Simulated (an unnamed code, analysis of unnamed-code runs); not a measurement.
# Na_Mo (−4) in a 56-atom cell of Na2MoO4 (Fd-3m), part 2 of 2

Wanted: the geometry of Na_Mo at charge −4 in Na2MoO4 (Fd-3m), and the states that it brings. We take a cell of 56 host atoms with 1 Mo taken out and 1 Na put in.

unnamed code; plane-wave PAW DFT, PBEsol; relaxation and single points of a defect supercell at fixed charge in a uniform background.

So far: The structure; Relaxation, PBEsol.

**2. Relaxation, PBEsol (continued)**

Level of this step: plane-wave PAW DFT, PBEsol; relaxation of all atoms of a defect supercell at fixed charge in a uniform background (unnamed code).

The steps of the relaxation:

```csv
step,energy less that of the first step (eV),largest force component (eV/Å)
1,0.0000,5.0984
2,-4.5590,2.6581
3,-6.5804,0.7372
4,-6.9264,0.0967
5,-6.9355,0.1231
6,-6.9448,0.0184
7,-6.9454,0.0105
8,-6.9455,0.0088
9,-6.9458,0.0009
```

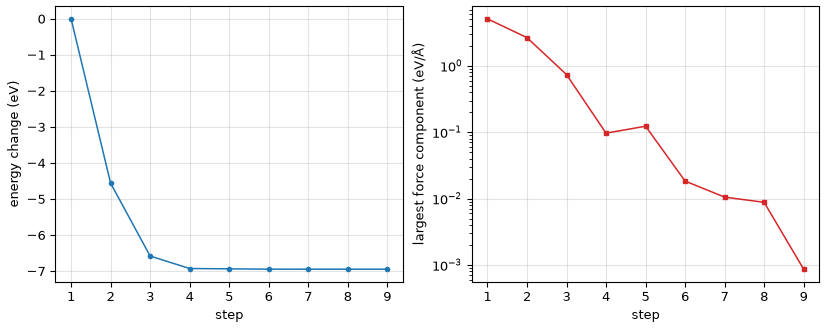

Energy and largest force along the relaxation.

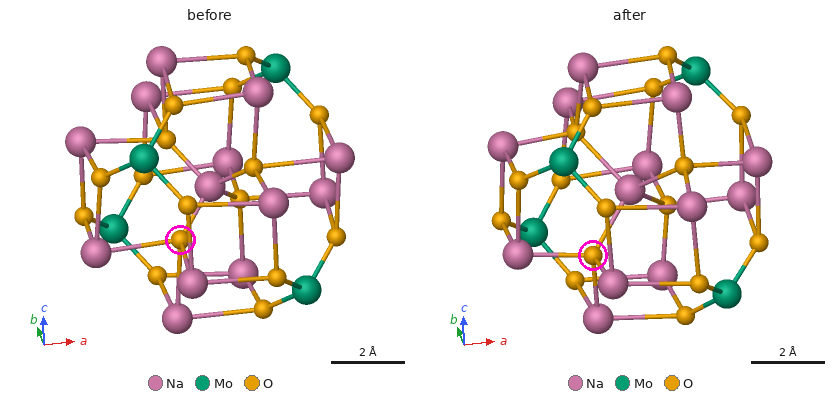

Before and after: the atoms that start within 5 Å of the centre. O49, which moves most, is ringed if it is among them.

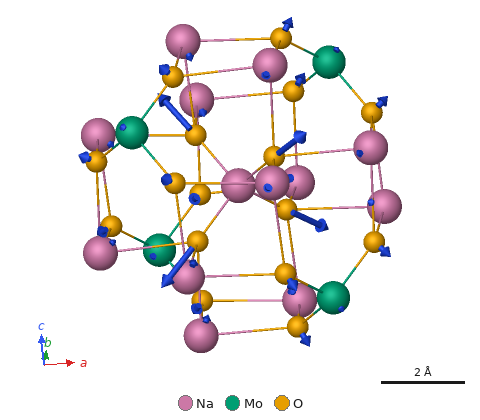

Displacements in the relaxation from the typed sites near the centre, exaggerated, the mean shift taken out; the longest in the cell stands for 0.44 Å.

The atoms that moved most (Å, from the sites as typed, ahead of the random displacement, the mean shift of all atoms taken out):

```csv
atom,dx,dy,dz,length
O49,-0.263,-0.246,-0.246,0.436
O39,0.263,-0.246,0.246,0.436
O30,-0.263,0.246,0.246,0.436
O36,0.263,0.246,-0.246,0.436
O43,0.060,-0.091,-0.067,0.128
O26,-0.060,0.092,-0.067,0.128
O48,0.060,0.091,0.067,0.128
O53,-0.060,-0.091,0.067,0.128
```

The largest force component ends at 0.0009 eV/Å, within the tolerance of 0.01 eV/Å. The energy fell by 6.95 eV, counted from the randomly displaced start.

Neighbours of Na20 at the end:

```csv
atom,distance (Å)
O49,2.210
O30,2.210
O39,2.210
O36,2.210
Na3,3.699
Na9,3.699
Na13,3.699
Na10,3.699
Na7,3.699
Na4,3.699
Na14,3.699
Na8,3.699
Na5,3.716
Na2,3.716
Na11,3.716
Na16,3.716
```

**3. Levels and charges at this geometry**

This run also reports how far each state near the gap is spread, and the spin density at the nuclei.

File qm4_M1.point/input.yaml:

```yaml
crystal:
  checkpoint: "../qm4_M1.relax_smeared.run"
  host: checkpoint
total_charge: -4
basis:
  ecutwfc: 420
  xc_grid: 2
hamiltonian:
  xc: pbesol
kpoints:
  mp_grid: { grid: [1, 1, 1] }
magnetization:
  spin_polarized: true
  initial_magnetization: 1
  spin_locking: { lock_magnetization: hard }
scf:
  occupations: { method: fermi_dirac, width: 0.01 }
  max_iter: 80
output:
  forces: true
  eigenvalues: true
  charged_corrections:
    epsilon: 2.94
    static_epsilon: 6.43
    defect_position: [0.5, 0.5, 0.5]
  eigenstates: { localisation: true }
  populations: true
  efg: {}
  band_densities: [{ bands: [v1, v1] }, { bands: [c1, c1] }]
  write_density: true
  write_potential: true
  volumetric_format: npy
checkpoint:
  read: "../qm4_M1.relax_smeared.run"
  write: "../qm4_M1.point.run"
  compress: false
  write_wavefunctions: false
  write_every: 100000
```

Command:

```sh
$ dft run input.yaml --threads 4 --pin off --max-ram 7536MiB --backend cpu --events-out ev --progress --plain --runs-dir out
```

Numbers of over 12 decimals in the logs are rounded to 6 here.

Log:

```text
[...]
Warning: at least one further symmetry operation maps every atom of the structure, as the run holds it, onto an atom to within 3.91e-5 (fractional), and is not used: no operation is sought that the atoms, as the run holds them, miss by more than 2.00e-5, [...]
crystal.checkpoint: the structure is that of <dir>, a `relax` run, at its step 9: its result, under pbesol at a charge of -4 e; 56 atoms read, 0 with a starting moment; crystal.structure_sha256 for this input is
Mo: output.efg is read without spin–orbit coupling, which moves field gradients at and beside such atoms by some per cent and up to a factor of two; PAW files take it under magnetization.noncollinear and magnetization.spin_orbit
[...]
Crystal: 56 atoms, lattice volume = 750.032 Å³
Basis set: ecut = 420 eV, 14771 PW (Γ), exchange–correlation on 128×128×128 points (8 copies of the dense FFT grid, shifted against one another)
Bands: 280, of which v1, the nominal top of the filled ones, is band 224 counted from 1 (223 counted from 0)
Symmetry: 1 space group operations
[...]
k-points: 1
[...]
Stability of the state it starts from, as read at its close in the collinear treatment: not read negative (Ritz values of 1 − χ₀K, real part plus size of imaginary part, from 0.23 to 0.27, by its mixing steps under no symmetry); [...]
Starting moments: Σ|m| = 1 μB on 56 of 56 sites; this step starts from the density that it was given
[...]
SCF iter   1: F=—  HF=-77315.252867 eV  |F-HF|=—  |Δ(HF+E_count)|=         —  Δρ=1.32e-6 (↑1.36e-7 ↓1.32e-6)  dr2=2.04e-8  dr2_m=2.85e-9  M=1.000 μB ∫|m|=1.185 μB  β_m=0.30  ethr=1.45e-11  ⟨swp⟩=3.0  Hψ=1360  notcnv=0
[...]
spin=Collinear: Resta preconditioning applied to the charge; magnetization (m = ρ↑ − ρ↓) channel mixes plain (no charge-response kernel on spin).
SCF iter   2: F=—  HF=-77315.252867 eV  |F-HF|=—  |Δ(HF+E_count)|=   2.76e-8  Δρ=1.80e-5 (↑3.92e-7 ↓1.80e-5)  dr2=3.77e-6  dr2_m=5.40e-7  M=1.000 μB ∫|m|=1.185 μB  β_m=0.16  ethr=4.57e-12  ⟨swp⟩=6.0  Hψ=2202  notcnv=0  recentre
SCF iter   3: F=-77315.252867 eV  HF=-77315.252867 eV  |F-HF|=1.39e-8  |Δ(HF+E_count)|=   2.77e-8  Δρ=1.18e-6 (↑1.15e-7 ↓1.18e-6)  dr2=1.65e-8  dr2_m=2.28e-9  M=1.000 μB ∫|m|=1.185 μB  ethr=4.57e-12  ⟨swp⟩=4.0  Hψ=2325  notcnv=0
SCF 1 converged in 3 iterations: F = -77315.252867 eV  dr2 = 1.65e-8
[...]
SCF converged after 3 iterations
[...]
Magnetization: 1.0000 μB (224.0000 up, 223.0000 down)
Absolute magnetization: 1.1860 μB (∫|ρ↑−ρ↓|, with the PAW one-centre terms)
[...]
Per-site moments (μB) at R_I (Å): [(-0.000111142, 0.962696), (0.00100737, 0.863232), (0.00100659, 0.864989), [... 53 left out ...]
Free energy (F): -77315.252867 eV
[...]
Internal energy: -77315.237597 eV  (E = F + TS)
E sigma→0 (E₀):  -77315.245232 eV
Entropy (-TS):   -0.015270 eV (-0.273 meV/atom)
Fermi energy:    6.899417 (↑ 7.243880, ↓ 6.899417) eV
[...]
--- Forces (eV/Å), atoms counted from 1 ---
  atom   1  Na    -0.00007729    -0.00023658    -0.00009576
  atom   2  Na    -0.00038081     0.00013495     0.00003229
  [... 1 atom left out ...]
  atom   4  Na     0.00014543    -0.00013332     0.00031832
  [... 3 atoms left out ...]
  atom   8  Na     0.00006513    -0.00054190     0.00023812
  atom   9  Na    -0.00005062     0.00019158    -0.00006293
  atom  10  Na    -0.00017653    -0.00038557    -0.00017410
  [... 3 atoms left out ...]
  atom  14  Na    -0.00010044    -0.00025924    -0.00012418
  [... 5 atoms left out ...]
  atom  20  Na     0.00034092     0.00020642     0.00001719
  [... 9 atoms left out ...]
  atom  30  O     -0.00020094     0.00085128    -0.00024510
  [... 5 atoms left out ...]
  atom  36  O      0.00079347     0.00022983    -0.00002785
  [... 2 atoms left out ...]
  atom  39  O      0.00029393    -0.00055105    -0.00013819
  [... 9 atoms left out ...]
  atom  49  O     -0.00068615     0.00007839     0.00006868
  [... 7 atoms left out ...]
  max |Σ_I F_I| component: 2.44e-5 eV/Å
--- PAW observables at the nuclei: V_zz in 10²¹ V/m², potentials from the cell's mean, atoms counted from 1 ---
  [... 6 lines on atoms farther from the defect left out ...]
  atom   4  Na V_zz =    -2.277368   η = 0.3754   by run symmetry: allowed
            electrostatic potential = -978.907105 V   contact ρ = 5876.865095 e/Å³   contact ρ_s (e/Å³): all electrons +0.019586, valence +0.020903
  [... 6 lines on atoms farther from the defect left out ...]
  atom   8  Na V_zz =    -2.278515   η = 0.3752   by run symmetry: allowed
[...]
atom   9  Na V_zz =    -2.278352   η = 0.3752   by run symmetry: allowed
[...]
atom  10  Na V_zz =    -2.278081   η = 0.3751   by run symmetry: allowed
[...]
atom  14  Na V_zz =    -2.278311   η = 0.3752   by run symmetry: allowed
[...]
atom  20  Na V_zz =    +0.005309   η = 0.3214   by run symmetry: allowed
[...]
atom  30  O  V_zz =    +5.688163   η = 0.0955   by run symmetry: allowed
[...]
atom  36  O  V_zz =    +5.690338   η = 0.0955   by run symmetry: allowed
[...]
atom  39  O  V_zz =    +5.687134   η = 0.0962   by run symmetry: allowed
[...]
atom  49  O  V_zz =    +5.688164   η = 0.0951   by run symmetry: allowed
[...]
--- Charged-cell corrections in eV (Makov–Payne, q = -4.000 e, ε = 2.940 of the electrons, 6.430 with the ions) ---
[...]
E_corr1          = +12.236000  (monopole, q²α_M/2εL)
  F Makov-Payne    = n/a  (the rows are of the electrons' constant alone; dft place-levels tells what screens the charge)
[...]
--- Band table (eV) ---
[...]
--- Löwdin populations: 56 sites ---
  site symbol       q [e]    m [muB]
     0     Na      8.2755    -0.0005
     1     Na      8.2931    -0.0034
  [... 1 atom left out ...]
     3     Na      8.2929    -0.0015
  [... 3 atoms left out ...]
     7     Na      8.2929    -0.0015
     8     Na      8.2929    -0.0015
     9     Na      8.2929    -0.0015
  [... 3 atoms left out ...]
    13     Na      8.2929    -0.0015
  [... 5 atoms left out ...]
    19     Na      8.3172    -0.0071
  [... 9 atoms left out ...]
    29      O      7.1484     0.2731
  [... 5 atoms left out ...]
    35      O      7.1483     0.2732
  [... 2 atoms left out ...]
    38      O      7.1483     0.2732
  [... 9 atoms left out ...]
    48      O      7.1484     0.2731
  [... 7 atoms left out ...]
  spilling = 0.005137 (of n_electrons = 447.000000)
--- Band densities, each state counted as filled ---
  window                                       electrons  max residual (eV)  cut levels
  bands: [v1, v1]                    1.000000 + 1.000000             4.9e-9           1
  bands: [c1, c1]                    1.000000 + 1.000000             1.5e-7           0
```

Wall time 15 s (4 threads of Arm Neoverse V2, shared host); peak memory 1.4 GiB; 55 s of CPU time.

In the SCF lines HF is the Harris–Foulkes energy and dr2 the Hartree energy of the density residual, in eV; the loop may stop once dr2 is under the threshold and the program's other checks hold. Hψ counts applications of the Hamiltonian.

From eigenstates.tsv, first k-point; energies on the run's zero. The participation number counts the atoms that a state is spread over, of 56; bands count from 0.

```csv
spin,band,energy (eV),occupation,participation,largest share on,share
down,218,6.838,1.00,5.6,O49,0.22
down,219,6.839,1.00,5.5,O36,0.24
down,220,6.839,1.00,5.5,O30,0.24
down,221,6.860,0.98,5.2,O36,0.22
down,222,6.899,0.51,5.3,O36,0.23
down,223,6.899,0.51,5.3,O30,0.23
down,224,7.826,0.00,16.5,Mo19,0.14
down,225,7.829,0.00,16.9,Mo17,0.11
down,226,7.874,0.00,12.0,Mo24,0.15
down,227,7.874,0.00,12.0,Mo22,0.15
down,228,7.874,0.00,12.1,Mo21,0.14
up,218,6.411,1.00,5.5,O39,0.22
up,219,6.411,1.00,5.5,O30,0.22
up,220,6.642,1.00,5.2,O30,0.22
up,221,6.652,1.00,5.3,O36,0.23
up,222,6.652,1.00,5.3,O30,0.24
up,223,6.655,1.00,5.4,O49,0.22
up,224,7.828,0.00,16.5,Mo19,0.14
up,225,7.832,0.00,16.9,Mo17,0.10
up,226,7.874,0.00,11.9,Mo24,0.15
up,227,7.874,0.00,11.9,Mo22,0.15
up,228,7.875,0.00,12.0,Mo21,0.14
```

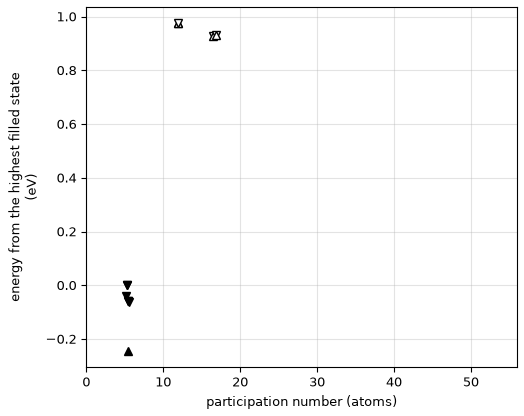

States next to the filling edge at the first k-point: energy against spread. Filled marks are occupied, open marks empty; triangles up and down are the spins.

Valence electrons by atom (Löwdin), nearest atoms first, with the excess over far atoms of the same element, which can also hold differences between inequivalent host sites (the log counts sites from 0):

```csv
atom,distance from the centre (Å),electrons,excess
Na20,0.00,8.317,0.042
O36,2.21,7.148,0.435
O30,2.21,7.148,0.435
O49,2.21,7.148,0.435
O39,2.21,7.148,0.435
Na8,3.70,8.293,0.017
Na10,3.70,8.293,0.017
Na4,3.70,8.293,0.017
```

The largest moments in the atoms' spheres: O36 0.22, O39 0.22, O30 0.22, O49 0.22, Mo18 0.00, Mo17 0.00 μB.

Isotropic hyperfine couplings from the contact spin densities (Fermi contact term with core polarisation, no dipolar part), the largest:

```csv
atom,isotope,distance from the centre (Å),contact spin density (e/Å³),A (MHz)
Na20,23Na,0.00,-0.0745,-13.1
O36,17O,2.21,0.0489,-4.4
O39,17O,2.21,0.0489,-4.4
O49,17O,2.21,0.0488,-4.4
O30,17O,2.21,0.0488,-4.4
Na7,23Na,3.70,0.0197,3.4
Na14,23Na,3.70,0.0196,3.4
Na4,23Na,3.70,0.0196,3.4
Na9,23Na,3.70,0.0195,3.4
Na13,23Na,3.70,0.0195,3.4
```

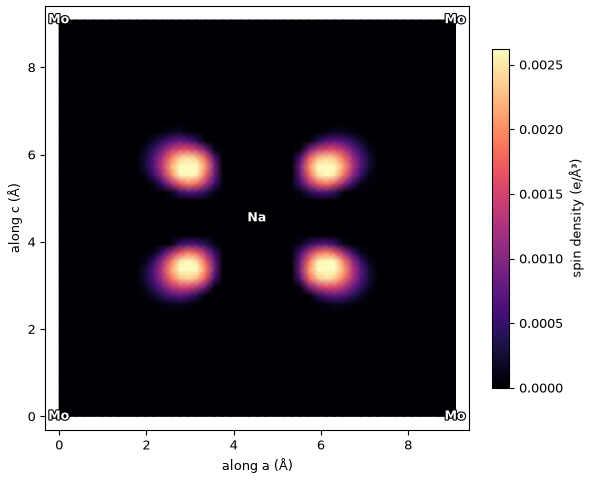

Spin density in the ac plane at fractional y = 0.500, through the centre, with atoms of Mo and Na within 0.45 Å of it.

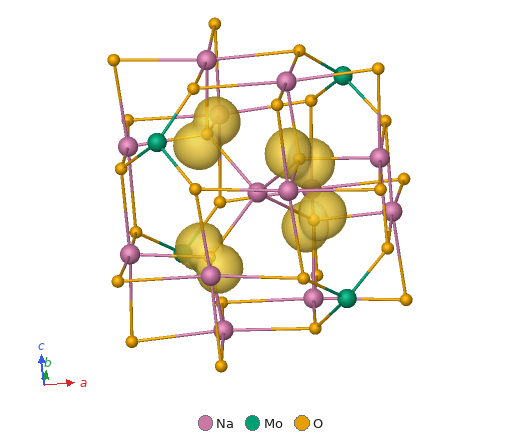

Surface of spin density = 0.027 e/Å³, which holds about 70 % of the integral of its size. Atoms within 5.5 Å of the centre are drawn.

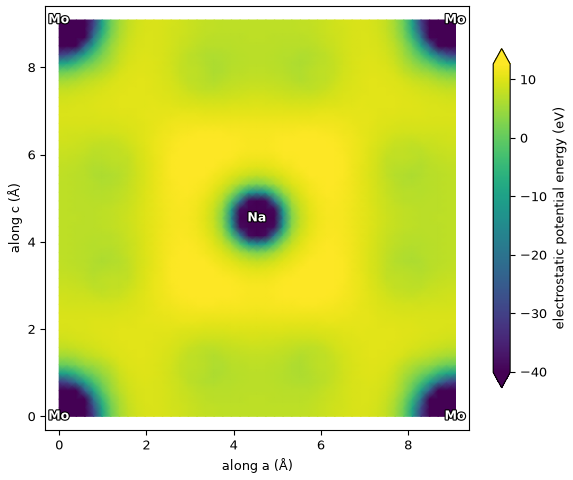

Electrostatic potential energy in the ac plane at fractional y = 0.500, through the centre, with atoms of Mo and Na within 0.45 Å of it. With pseudopotentials it is smooth inside the atoms' cores, unlike the true potential.

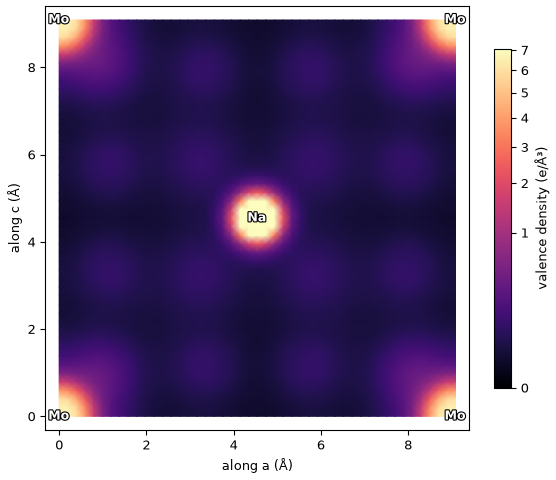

Valence density in the ac plane at fractional y = 0.500, through the centre, with atoms of Mo and Na within 0.45 Å of it. It is the smooth field of the valence electrons, not physical close to the nuclei. The colour scale is stretched toward low values.

**4. Results**

```yaml
charge: −4
total_moment: 1.00 μB, locked in the input
energy_gained_in_the_first_finished_relaxation_of_this_state_as_set_up: 6.95 eV, from the randomly displaced start
largest_displacement_from_the_ideal_sites: 0.44 Å
neighbours_of_na20: O 2.21, O 2.21, O 2.21, O 2.21, Na 3.70, Na 3.70, Na 3.70, Na 3.70, Na 3.70, Na 3.70, Na 3.70, Na 3.70, Na 3.72, Na 3.72 Å
move_of_na20_off_its_site: 0.00 Å
states_at_the_filling_edge: filled in part
largest_moment_in_an_atom_s_sphere: 0.22 μB on O36; 3 others come within a tenth of that
```

In words: At charge −4 the cell relaxes by 6.95 eV from its start (a figure that depends in part on that start) in its first finished relaxation; after the last one (PBEsol) atoms stand up to 0.44 Å from the ideal sites. The energy fell by 6.946 eV from the randomly displaced start; against the sites as typed, O49 ends farthest off, by 0.44 Å, once the mean shift is taken out. Under PBEsol at the zone centre alone, some levels at the filling edge are filled in part, under a smearing of 0.01 eV. Limits: sampling at the zone centre alone can move energies of charged and open-shell states by tenths of an eV or more in cells of this size; PBEsol makes the gap too small and tends to spread out bound carriers.

[Logs are printed without paths, hosts, clocks, repeated set-up lines and the standing remarks that a program may print on its own settings, such as how far it seeks lower states.]

[Hosts, paths, dates, database ids (printed as entryN), source tags and the programs' standing remarks are cut or masked in the printed files.]

[A defect's name tells the site on which it was built; relaxed atoms can leave that site.]

[For some hosts the program warned that the k-mesh of the response run may be too coarse for force constants and the static dielectric constant; such warnings are not shown here.]
